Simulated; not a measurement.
# Charge states of V_C(1) in SiC

A C vacancy (V_C(1)) in SiC (P6₃mc), in a supercell of 108 atoms, by r²SCAN. The number in brackets tells inequivalent sites apart, in the order of the run's input. Formation energies are given with chemical potentials of the pure elements. For C this is the C-rich limit, where the defect costs the most; under Si-rich conditions every energy is 0.68 eV lower. The solid line is the lowest formation energy, dotted lines continue each charge state, and the slope is the charge.

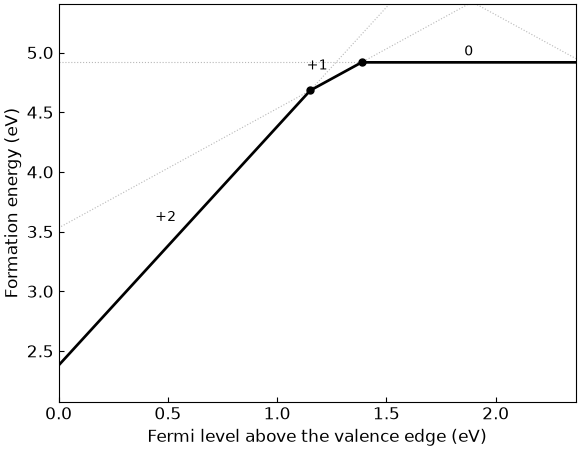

**Which charge state is the lowest with the Fermi level 0.5 eV above the valence edge, and what does the defect cost there?** +2, at 3.38 eV.

**Where is the level ε(+1/0)?** 1.39 eV above the valence edge, which is 0.98 eV below the conduction edge.

Charge states from +2 to −2 were run. In charge state −2 carriers would sit in a band of the host, so it is left out. Charged states carry corrections for the periodic images and the potential's zero, of up to 0.44 eV. The gap is 2.37 eV in r²SCAN, as a rule still less than the measured one.

Values given without a source come from calculations.

Wall times in the study that this comes from, which may hold more runs than are used here, all on 4 threads of Arm Neoverse V2, shared host:

| run | level | formula | atoms | charge | k-mesh | cutoff | runs | wall time |
| --- | --- | --- | --- | --- | --- | --- | --- | --- |
| relaxation of atoms | r2SCAN | Si54C53 | 107 | -2 to +2 | 1×1×1 | 500 eV | 3 | 3 to 5.5 min each |
| relaxation of atoms | r2SCAN, spin-polarised | Si54C53 | 107 | -2 to +1 | 1×1×1 | 500 eV | 3 | 9.1 to 17 min each |
| relaxation of atoms and bands | r2SCAN | SiC | 12 | 0 | 3×3×1 | 500 eV | 1 | 52 s |
| SCF, from a saved state | r2SCAN | Si54C53 | 107 | -2 to +2 | 2×2×2 | 500 eV | 8 | 2.4 to 3.2 min each |
| SCF and fields at the nuclei, from a saved state | r2SCAN, spin-polarised | Si54C53 | 107 | -2 to +1 | 2×2×2 | 500 eV | 3 | 8.8 to 9.5 min each |
| SCF and bands | r2SCAN | SiC | 12 | 0 | 6×6×2 | 500 eV | 1 | 68 s |
| place-levels (post-processing) | r2SCAN | Si54C53 | 107 | 0 | – | – | 1 | 0.92 s |

Each time is that of one step. Some steps read the files of earlier runs, which need not all be listed here.
